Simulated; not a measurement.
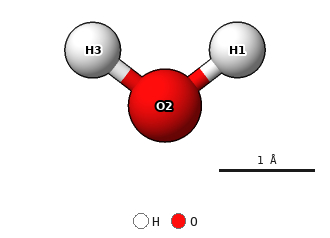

Figure 1. The input geometry (ball-and-stick view, seen on its broad side; atoms are numbered from 1 in the order of the input). Bond lengths as drawn: H–O 0.96 Å.

Geometry relaxation, with input and output: H2O

- system: H2O
- method: RKS PBE0-D4/def2-TZVP

Figures and captions count atoms from 1; the log counts them from 0 in places.

Input file:
```yaml
crystal:
  periodic: [false, false, false]
  atoms:
    - {symbol: H, position_ang: [-0.525417, 1.392044, 1.892552]}
    - {symbol: O, position_ang: [-0.683045, 0.588495, 2.396110]}
    - {symbol: H, position_ang: [-1.609120, 0.381135, 2.249685]}
basis:
  gaussian: {orbitals: def2-TZVP}
hamiltonian: {xc: pbe0, dispersion: d4}
relax: {f_tol: 0.005, max_steps: 200}
```

Command:
```bash
dft run in.yaml --threads 8 --pin off --events-out ev --progress --plain --max-ram 19148MiB
```

What the program printed:
```
Functional definition: PBE0
  name "PBE0"
  cite "Adamo & Barone, J. Chem. Phys. 110, 6158 (1999) doi:10.1063/1.478522"
  cite "Perdew, Burke & Ernzerhof, Phys. Rev. Lett. 77, 3865 (1996) doi:10.1103/PhysRevLett.77.3865"
  parent pbe
  parameter a = 0.25
  parameter kappa = 0.804
  parameter beta = 0.06672455060314922
  exchange = (1 - a)*pbe_x(kappa = kappa, mu = beta*pi^2/3) + a*exact_x
  correlation = pbe_c(beta = beta)
239 factors; their error is unknown
mean field evaluation 1: about -2074.4236 eV, gradient 5.0e1 eV
mean field evaluation 2: about -2069.6149 eV, gradient 7.2e1 eV
mean field evaluation 4: about -2078.3294 eV, gradient 1.6e-1 eV
mean field evaluation 8: about -2078.3329 eV, gradient 2.6e-1 eV
mean field -2078.33298464 eV, -76.3773284408 hartree, gradient 1.3e-5 eV, S^2 0.000000; 0 other end points of the search recorded, 0 dependent functions left out
the calculation of the forces begins
reference -2078.33299867 eV, -76.3773289566 hartree; 5, 5 occupied and 38, 38 virtual orbitals, 239 factors
relax step   1: F+E_penalty+E_count = -2078.33724441 eV  Δ(F+E_penalty+E_count) = +0.000e0 eV  max|allowed force component| = 7.478e-2 eV/Å  Δτ_max = 0.0000 Å  (23 SCF iters, accepted)
these checks for a lower state are left out or cut short: starts, cluster_reference, orbital_swaps, neighbouring_geometries, increment
239 factors; their error is unknown
mean field evaluation 16: about -2078.3294 eV, gradient 2.7e-1 eV
mean field -2078.33306931 eV, -76.3773315522 hartree, gradient 1.2e-5 eV, S^2 0.000000; 0 other end points of the search recorded, 0 dependent functions left out
the calculation of the forces begins
reference -2078.33308332 eV, -76.3773320672 hartree; 5, 5 occupied and 38, 38 virtual orbitals, 239 factors
relax step   2: F+E_penalty+E_count = -2078.33732634 eV  Δ(F+E_penalty+E_count) = -8.193e-5 eV  max|allowed force component| = 1.768e-2 eV/Å  Δτ_max = 0.0009 Å  (27 SCF iters, accepted)
these checks for a lower state are left out or cut short: starts, cluster_reference, orbital_swaps, neighbouring_geometries, increment
239 factors; their error is unknown
mean field -2078.33307611 eV, -76.3773318024 hartree, gradient 1.2e-5 eV, S^2 0.000000; 0 other end points of the search recorded, 0 dependent functions left out
the calculation of the forces begins
reference -2078.33309011 eV, -76.3773323169 hartree; 5, 5 occupied and 38, 38 virtual orbitals, 239 factors
relax step   3: F+E_penalty+E_count = -2078.33733163 eV  Δ(F+E_penalty+E_count) = -5.293e-6 eV  max|allowed force component| = 3.117e-3 eV/Å  Δτ_max = 0.0006 Å  (27 SCF iters, accepted)
239 factors; their error is unknown
mean field evaluation 32: about -2078.3294 eV, gradient 2.5e-1 eV
```

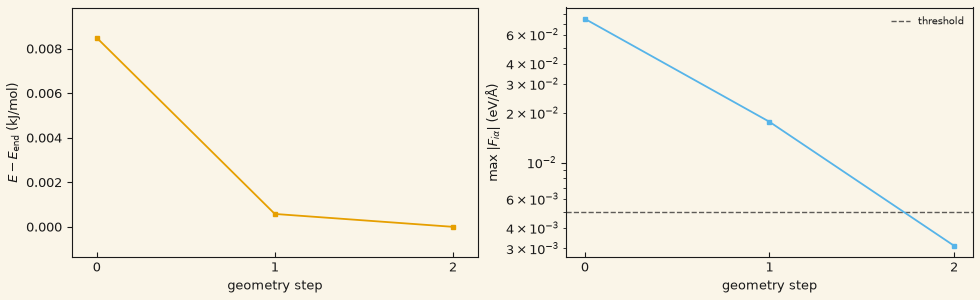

Figure 2. Progress of the relaxation, step by step (the first geometry is step 0 here and step 1 in the log). No atom moves by more than 0.005 Å after the best rigid fit. The energy falls by 0.01 kJ/mol in 2 geometry steps. The largest force component goes from 0.075 to 0.0031 eV/Å.

```
mean field -2078.33307611 eV, -76.3773318024 hartree, gradient 1.2e-5 eV, S^2 0.000000; 1 other end points of the search recorded, 0 dependent functions left out
the calculation of the forces begins
reference -2078.33309011 eV, -76.3773323169 hartree; 5, 5 occupied and 38, 38 virtual orbitals, 239 factors
Total energy: -2078.33734564 eV, -76.3774887045 hartree
Atom 0 at    -0.525487     1.391299     1.893042 Å, force    -0.002838     0.000124    -0.000971 eV/Å
Atom 1 at    -0.683383     0.589213     2.395510 Å, force     0.003117    -0.002542     0.002722 eV/Å
Atom 2 at    -1.608711     0.381161     2.249795 Å, force    -0.000279     0.002419    -0.001751 eV/Å
Dipole moment:    -0.283021     0.219074    -0.239044 e Å
```

Trajectory as extended XYZ (Å, eV, eV/Å), 3 frames, from step=1 to step=3:
```
3
Properties=species:S:1:pos:R:3:forces:R:3 step=1 energy=-2078.33724
H    -0.5254    1.3920    1.8926   -0.0142  -0.0748   0.0470
O    -0.6830    0.5885    2.3961   -0.0170   0.0682  -0.0522
H    -1.6091    0.3811    2.2497    0.0312   0.0066   0.0052
3
Properties=species:S:1:pos:R:3:forces:R:3 step=2 energy=-2078.33733
H    -0.5258    1.3913    1.8929   -0.0002  -0.0168   0.0115
O    -0.6831    0.5889    2.3958   -0.0077   0.0177  -0.0146
H    -1.6087    0.3815    2.2496    0.0080  -0.0009   0.0031
3
Properties=species:S:1:pos:R:3:forces:R:3 step=3 energy=-2078.33733
H    -0.5255    1.3913    1.8930   -0.0028   0.0001  -0.0010
O    -0.6834    0.5892    2.3955    0.0031  -0.0025   0.0027
H    -1.6087    0.3812    2.2498   -0.0003   0.0024  -0.0018
```

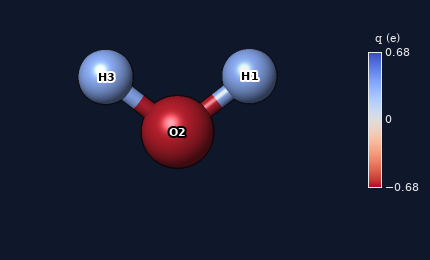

Figure 3. Mulliken charges, as the colour of each atom (ball-and-stick view, seen on its broad side; atoms are numbered from 1 in the order of the input; Mulliken charges depend strongly on the basis). By element: H +0.32 and O −0.65 e.

Summary:

| quantity | value |
| --- | --- |
| outcome | converged |
| total energy | −2078.3373 eV |
| mean-field energy | −2078.3331 eV |
| dispersion energy | −0.0043 eV |
| SCF solution under orbital rotations | stable |
| largest force (length of the vector) at the end | 0.005 eV/Å |
| dipole moment | 2.07 D |
| hardware | 8 threads of Arm Neoverse V1, 23 GiB of memory available, shared host |
| peak memory | 0.56 GiB |

Timing: the PBE0-D4/def2-TZVP relaxation behind this (3 atoms in its input) took 0.4 s on 8 threads of Arm Neoverse V1. The machine was shared with other jobs. The program was a development build.
